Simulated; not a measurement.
# Charge states of F_i in ScF₃

An F interstitial, placed in a void with 6 neighbours (F_i) in ScF₃ (R3̄c), in a supercell of 64 atoms, by PBEsol. Formation energies are given under F-rich conditions. Each straight piece belongs to one charge state, whose charge is the slope; dots mark the transition levels.

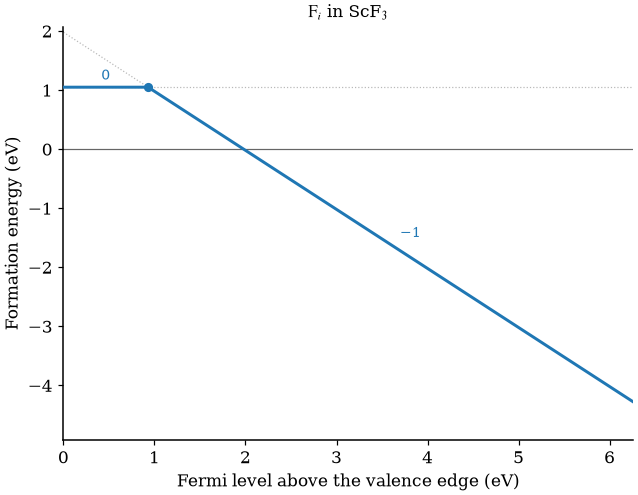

From the valence edge to the conduction edge the lowest charge state goes 0 → −1. The transition level is ε(0/−1) = 0.93 eV above the valence edge. The formation energy is negative above about 2.0 eV; the crystal would take up the defect until the Fermi level leaves that range.

Charge states from 0 to −1 were run. Only this site was run; in some charge states another one may be lower. Charged states carry corrections for the periodic images and the potential's zero, of up to 0.05 eV. PBEsol gives a gap of 6.26 eV, probably less than the measured one, and it can misplace deep levels by an eV or more. The host's structure is taken as given; whether ScF₃ has it at room conditions isn't tested. Compounds other than the host aren't considered in these limits.

Unless a measurement is named, the values are calculated.

Measured cost of this study's runs, whether or not they are used above, all on 4 threads of Intel Xeon 6975P-C (Granite Rapids), shared host:

| run | level | formula | atoms | charge | k-mesh | cutoff | wall time |
| --- | --- | --- | --- | --- | --- | --- | --- |
| cell relaxation | PBEsol | ScF3 | 8 | 0 | 6×6×6 | 420 eV | 11 s |
| DFPT phonons | PBEsol | ScF3 | 8 | 0 | 5×5×5 | 420 eV | 45 s |
| relaxation of atoms | PBEsol | Sc16F49 | 65 | -1 | 1×1×1 | 420 eV | 87 s |
| relaxation of atoms | PBEsol, spin-polarised | Sc16F49 | 65 | 0 | 1×1×1 | 420 eV | 2.9 min |
| relaxation of atoms | PBEsol | ScF3 | 8 | 0 | 2×2×2 | 420 eV | 1 s |
| SCF, from a saved state | PBEsol | Sc16F49 | 65 | -1 | 1×1×1 | 420 eV | 7.5 s |
| SCF and fields at the nuclei, from a saved state | PBEsol, spin-polarised | Sc16F49 | 65 | 0 | 1×1×1 | 420 eV | 18 s |
| SCF and bands | PBEsol | ScF3 | 8 | 0 | 2×2×2 | 420 eV | 2.3 s |
| place-levels (post-processing) | PBEsol | Sc16F49 | 65 | 0 | – | – | 0.11 s |

Each time is that of one step. Some steps read the files of earlier runs, which need not all be listed here.
